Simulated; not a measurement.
# Phonons of AlP

AlP, cubic, space group F4̄3m (No. 216), with a = 5.434 Å. The phonons were computed with LDA from force constants that density-functional perturbation theory gave on 4 × 4 × 4 wavevectors, at the computed lattice constants. Acoustic and optical branches have colours of their own. The density of states is smoothed a little.

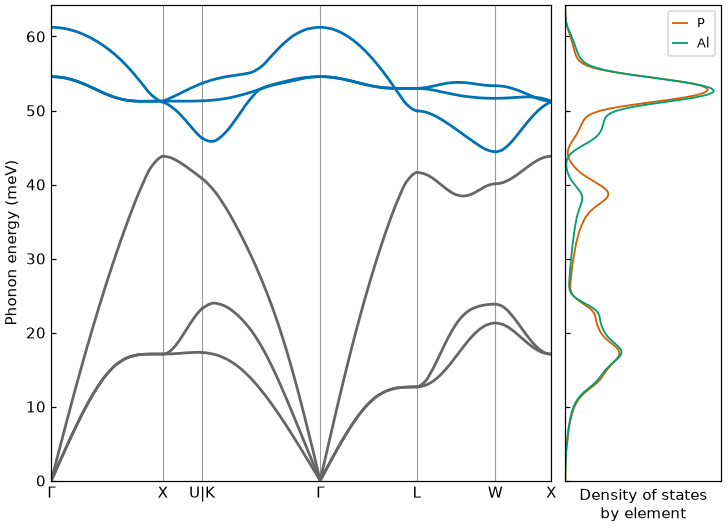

## Exercises

1. How many atoms does the primitive cell hold, judging by the number of branches?
2. What do the slopes of the acoustic branches at Γ tell?
3. What is the highest frequency on the path, in meV and in cm⁻¹?
4. Which of the acoustic branches coincide along a line from Γ?

## Answers

1. Two: there are 6 branches, three for each atom.
2. The slopes of the acoustic branches next to Γ give speeds of sound towards X of 4.4 km/s for the two transverse waves and 7.6 km/s for the longitudinal one.
3. 61.2 meV, which is 494 cm⁻¹.
4. Along Γ–X, for example, the two lowest branches coincide: they are the transverse acoustic pair, which reaches 17.1 meV at X.

The LO–TO splitting is included. It puts the highest mode at Γ, approached from X, at 61.2 meV; without it all modes there would lie at 54.6 meV or below.

Cost of the run (DFPT phonons, LDA, AlP, 2 atoms, k-mesh 8×8×8, cutoff 420 eV, q-mesh 4×4×4): 28 s of wall time on 4 threads of Arm Neoverse V2, shared host.
